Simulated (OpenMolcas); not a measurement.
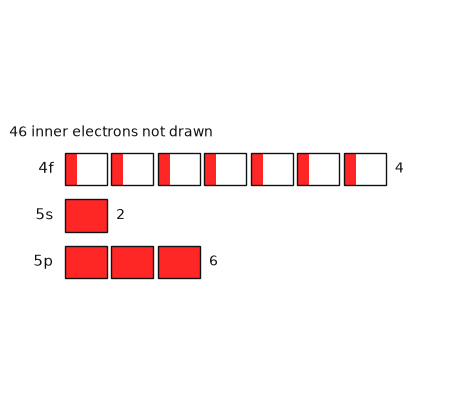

Fig. 1: The outer shells of the leading configuration of the lowest level: a box for each of the 2l + 1 orbitals, shaded by the share of the shell that is filled, with the electron count at the right.

**Nd²⁺: multiconfigurational calculation (part 1 of 2)**

Nd²⁺, among 8 point charges of −1 e at 2.3 Å, cube (Oh), whose field is part of the energies. Computed at this level: state-averaged CASSCF, active space 4 electrons in the shell 4f, basis ANO-RCC-VTZP, DKH2 scalar Hamiltonian, spin-orbit coupling by RASSI with atomic mean-field integrals (OpenMolcas).

The program's output (extracts):
```
--- SEWARD ---
Basis set label: ND.ANO-RCC...8S7P5D3F2G1H.

      Electronic valence basis set:
      ------------------
      Associated Effective Charge  60.000000 au
      Associated Actual Charge     60.000000 au
      Nuclear Model: Point charge

      Shell  nPrim  nBasis  Cartesian Spherical Contaminant
         s      25       8        X
         p      22       7        X
         d      15       5                 X
         f      11       3                 X
         g       4       2                 X
         h       2       1                 X
                  Relativistic Douglas-Kroll-Hess integrals:
                    - DKH order of Hamiltonian: 2
                    - DKH order of Properties : 0
                  Atomic mean-field integrals
--- RASSCF ---
Wave function specifications:
      -----------------------------

      Number of closed shell electrons          54
      Number of electrons in active shells       4
      Max number of holes in RAS1 space          0
      Max nr of electrons in RAS3 space          0
      Number of inactive orbitals               27
      Number of active orbitals                  7
      Number of secondary orbitals              70
      Spin quantum number                      2.0
      State symmetry                             1
Orbital specifications:
      -----------------------

      Symmetry species                           1   2
                                                ag  au
      Frozen orbitals                            0   0
      Inactive orbitals                         15  12
      Active orbitals                            0   7
      RAS1 orbitals                              0   0
      RAS2 orbitals                              0   7
      RAS3 orbitals                              0   0
      Secondary orbitals                        36  34
      Deleted orbitals                           0   0
      Number of basis functions                 51  53
      Number of CSFs                            35
      Number of root(s) required                35
      Iter CI   SX   CI       RASSCF       Energy    max ROT     max BLB   max BLB  Level Ln srch  Step   QN
          iter iter root      energy       change     param      element    value   shift minimum  type update
 Nr of preliminary CI iterations:   1
      Total energies have been shifted. Add                -9000.00 au
        1   1   16    0  -619.08134591    0.00E+00   1.17E-01*  15  18 1 -6.91E-02*  0.00   0.00    SX    NO
        2   1   13    0  -619.05645178    2.49E-02* -1.42E-01*  15  18 1  8.94E-02*  0.00   0.00    SX    NO
        3   1   16    0  -619.05509337    1.36E-03* -2.05E-01*  15  18 1 -1.14E-01*  0.00   0.00    SX    NO
        4   1   13    0  -618.96669953    8.84E-02* -2.05E-01*  15  18 1  1.71E-01*  0.00   0.00    SX    NO
        5   1   15    0  -619.02232272   -5.56E-02* -9.98E-02   15  18 1 -1.82E-01*  0.00   0.56    SX   YES
        6   1   13    0  -619.08745914   -6.51E-02*  2.57E-02   15  18 1 -1.99E-02*  0.00   0.91    QN   YES
        7   1   13    0  -619.09237051   -4.91E-03* -9.32E-03    9  18 1 -1.01E-02*  0.00   1.02    QN   YES
        8   1   12    0  -619.09291152   -5.41E-04*  2.15E-03   12  26 1 -2.05E-03*  0.00   1.14    QN   YES
        9   1    9    0  -619.09292409   -1.26E-05*  1.26E-03   14  37 2  6.91E-04*  0.00   0.83    QN   YES
       10   1    9    0  -619.09292518   -1.09E-06* -2.49E-04   14  30 2 -1.31E-04*  0.00   0.84    QN   YES
       11   1    6    0  -619.09292525   -6.50E-08* -2.43E-05   12  26 1 -1.00E-05   0.00   0.95    QN   YES
       12   1    6    0  -619.09292525   -6.60E-10   7.67E-06   16  39 2 -4.24E-06   0.00   0.69    QN   YES
      Convergence after 12 iterations
       13   1    6    0  -619.09292525   -2.36E-10   7.67E-06   14  28 1  9.63E-07   0.00   0.69    QN   YES
      Natural orbitals and occupation numbers for root  1
      sym 2:   0.748180   0.150160   0.247290   0.921134   0.255042   0.925872   0.752322
      Natural orbitals and occupation numbers for root  2
      sym 2:   0.930988   0.140120   0.922986   0.267485   0.740798   0.748425   0.249198
      Natural orbitals and occupation numbers for root  3
      sym 2:   0.248987   0.142858   0.741705   0.263765   0.930473   0.750612   0.921600
::    RASSCF root number  1 Total energy:  -9619.15474750
::    RASSCF root number  2 Total energy:  -9619.15474750
::    RASSCF root number  3 Total energy:  -9619.15474750
::    RASSCF root number  4 Total energy:  -9619.15469532
::    RASSCF root number  5 Total energy:  -9619.15469532
::    RASSCF root number  6 Total energy:  -9619.15258553
::    RASSCF root number  7 Total energy:  -9619.15258553
::    RASSCF root number  8 Total energy:  -9619.15258553
::    RASSCF root number  9 Total energy:  -9619.15247648
::    RASSCF root number 10 Total energy:  -9619.15247648
::    RASSCF root number 11 Total energy:  -9619.15247648
::    RASSCF root number 12 Total energy:  -9619.15241048
::    RASSCF root number 13 Total energy:  -9619.15214263
::    RASSCF root number 14 Total energy:  -9619.09353807
::    RASSCF root number 15 Total energy:  -9619.09353807
::    RASSCF root number 16 Total energy:  -9619.09353807
::    RASSCF root number 17 Total energy:  -9619.09305553
::    RASSCF root number 18 Total energy:  -9619.09299729
::    RASSCF root number 19 Total energy:  -9619.09299729
::    RASSCF root number 20 Total energy:  -9619.09299729
::    RASSCF root number 21 Total energy:  -9619.09089012
::    RASSCF root number 22 Total energy:  -9619.06066090
::    RASSCF root number 23 Total energy:  -9619.06066090
::    RASSCF root number 24 Total energy:  -9619.06066090
::    RASSCF root number 25 Total energy:  -9619.05750844
::    RASSCF root number 26 Total energy:  -9619.05750844
::    RASSCF root number 27 Total energy:  -9619.05720710
::    RASSCF root number 28 Total energy:  -9619.05720710
::    RASSCF root number 29 Total energy:  -9619.05720710
::    RASSCF root number 30 Total energy:  -9619.05673950
--- RASSCF ---
Wave function specifications:
      -----------------------------

      Number of closed shell electrons          54
      Number of electrons in active shells       4
      Max number of holes in RAS1 space          0
      Max nr of electrons in RAS3 space          0
      Number of inactive orbitals               27
      Number of active orbitals                  7
      Number of secondary orbitals              70
      Spin quantum number                      1.0
      State symmetry                             1
Orbital specifications:
      -----------------------

      Symmetry species                           1   2
                                                ag  au
      Frozen orbitals                            0   0
      Inactive orbitals                         15  12
      Active orbitals                            0   7
      RAS1 orbitals                              0   0
      RAS2 orbitals                              0   7
      RAS3 orbitals                              0   0
      Secondary orbitals                        36  34
      Deleted orbitals                           0   0
      Number of basis functions                 51  53
      Number of CSFs                           210
      Number of root(s) required               162
      Iter CI   SX   CI       RASSCF       Energy    max ROT     max BLB   max BLB  Level Ln srch  Step   QN
          iter iter root      energy       change     param      element    value   shift minimum  type update
 Nr of preliminary CI iterations:   1
        1   1    0    0 -9619.01143498    0.00E+00   0.00E+00   13  29 2 -7.55E-03*  0.00   0.00    SX    NO
      Natural orbitals and occupation numbers for root  1
      sym 2:   0.579551   0.524016   0.550202   0.611356   0.552274   0.601967   0.580632
      Natural orbitals and occupation numbers for root  2
      sym 2:   0.587419   0.524016   0.600150   0.533221   0.598938   0.570778   0.585478
      Natural orbitals and occupation numbers for root  3
      sym 2:   0.580175   0.525840   0.550795   0.609420   0.551915   0.601911   0.579944
::    RASSCF root number  1 Total energy:  -9619.08207313
::    RASSCF root number  2 Total energy:  -9619.08207313
::    RASSCF root number  3 Total energy:  -9619.08207069
::    RASSCF root number  4 Total energy:  -9619.08207069
::    RASSCF root number  5 Total energy:  -9619.08207069
::    RASSCF root number  6 Total energy:  -9619.08204855
::    RASSCF root number  7 Total energy:  -9619.08204855
::    RASSCF root number  8 Total energy:  -9619.08204855
::    RASSCF root number  9 Total energy:  -9619.08199239
::    RASSCF root number 10 Total energy:  -9619.08199239
::    RASSCF root number 11 Total energy:  -9619.08199239
::    RASSCF root number 12 Total energy:  -9619.08195217
::    RASSCF root number 13 Total energy:  -9619.08193912
::    RASSCF root number 14 Total energy:  -9619.08193912
::    RASSCF root number 15 Total energy:  -9619.08193912
::    RASSCF root number 16 Total energy:  -9619.06342559
::    RASSCF root number 17 Total energy:  -9619.06342559
::    RASSCF root number 18 Total energy:  -9619.06342559
::    RASSCF root number 19 Total energy:  -9619.06243947
::    RASSCF root number 20 Total energy:  -9619.06243947
::    RASSCF root number 21 Total energy:  -9619.06243947
::    RASSCF root number 22 Total energy:  -9619.06166449
::    RASSCF root number 23 Total energy:  -9619.06166449
::    RASSCF root number 24 Total energy:  -9619.06100794
::    RASSCF root number 25 Total energy:  -9619.06100794
::    RASSCF root number 26 Total energy:  -9619.06100794
::    RASSCF root number 27 Total energy:  -9619.05582569
::    RASSCF root number 28 Total energy:  -9619.05503400
::    RASSCF root number 29 Total energy:  -9619.05503400
::    RASSCF root number 30 Total energy:  -9619.05503400
--- RASSCF ---
Wave function specifications:
      -----------------------------

      Number of closed shell electrons          54
      Number of electrons in active shells       4
      Max number of holes in RAS1 space          0
      Max nr of electrons in RAS3 space          0
      Number of inactive orbitals               27
      Number of active orbitals                  7
      Number of secondary orbitals              70
      Spin quantum number                      0.0
      State symmetry                             1
Orbital specifications:
      -----------------------

      Symmetry species                           1   2
                                                ag  au
      Frozen orbitals                            0   0
      Inactive orbitals                         15  12
      Active orbitals                            0   7
      RAS1 orbitals                              0   0
      RAS2 orbitals                              0   7
      RAS3 orbitals                              0   0
      Secondary orbitals                        36  34
      Deleted orbitals                           0   0
      Number of basis functions                 51  53
      Number of CSFs                           196
      Number of root(s) required               162
      Iter CI   SX   CI       RASSCF       Energy    max ROT     max BLB   max BLB  Level Ln srch  Step   QN
          iter iter root      energy       change     param      element    value   shift minimum  type update
 Nr of preliminary CI iterations:   1
        1   1    0    0 -9618.95082098    0.00E+00   0.00E+00   13  29 2 -1.30E-02*  0.00   0.00    SX    NO
      Natural orbitals and occupation numbers for root  1
      sym 2:   0.864828   0.256991   0.588192   0.235547   0.529485   0.688313   0.836645
      Natural orbitals and occupation numbers for root  2
      sym 2:   0.728579   0.256991   0.313741   0.669221   0.371295   0.902260   0.757914
      Natural orbitals and occupation numbers for root  3
      sym 2:   0.849421   0.264909   0.573086   0.216527   0.573105   0.849416   0.673535
::    RASSCF root number  1 Total energy:  -9619.03921200
::    RASSCF root number  2 Total energy:  -9619.03921200
::    RASSCF root number  3 Total energy:  -9619.03918262
::    RASSCF root number  4 Total energy:  -9619.03918262
::    RASSCF root number  5 Total energy:  -9619.03918262
::    RASSCF root number  6 Total energy:  -9619.03862402
::    RASSCF root number  7 Total energy:  -9619.03862402
::    RASSCF root number  8 Total energy:  -9619.03862402
::    RASSCF root number  9 Total energy:  -9619.03813006
::    RASSCF root number 10 Total energy:  -9619.03796625
::    RASSCF root number 11 Total energy:  -9619.03796625
::    RASSCF root number 12 Total energy:  -9619.03796625
::    RASSCF root number 13 Total energy:  -9619.03783483
::    RASSCF root number 14 Total energy:  -9619.03783483
::    RASSCF root number 15 Total energy:  -9619.03733065
::    RASSCF root number 16 Total energy:  -9619.03733065
::    RASSCF root number 17 Total energy:  -9619.03733065
::    RASSCF root number 18 Total energy:  -9619.02580818
::    RASSCF root number 19 Total energy:  -9619.02580818
::    RASSCF root number 20 Total energy:  -9619.02580818
::    RASSCF root number 21 Total energy:  -9619.02461820
::    RASSCF root number 22 Total energy:  -9619.02461820
::    RASSCF root number 23 Total energy:  -9619.01732572
::    RASSCF root number 24 Total energy:  -9619.01647002
::    RASSCF root number 25 Total energy:  -9619.01647002
::    RASSCF root number 26 Total energy:  -9619.01647002
::    RASSCF root number 27 Total energy:  -9619.01585446
::    RASSCF root number 28 Total energy:  -9619.01585446
::    RASSCF root number 29 Total energy:  -9619.01240933
::    RASSCF root number 30 Total energy:  -9619.01240933
```

(Continued in part 2.) Outcome of the run: converged.

The OpenMolcas run behind this took 74 s (wall time) on one thread (processor not recorded). Launch command: `OMP_NUM_THREADS=1 MOLCAS_MEM=2252 MOLCAS_PROJECT=a pymolcas a.inp > a.log`.
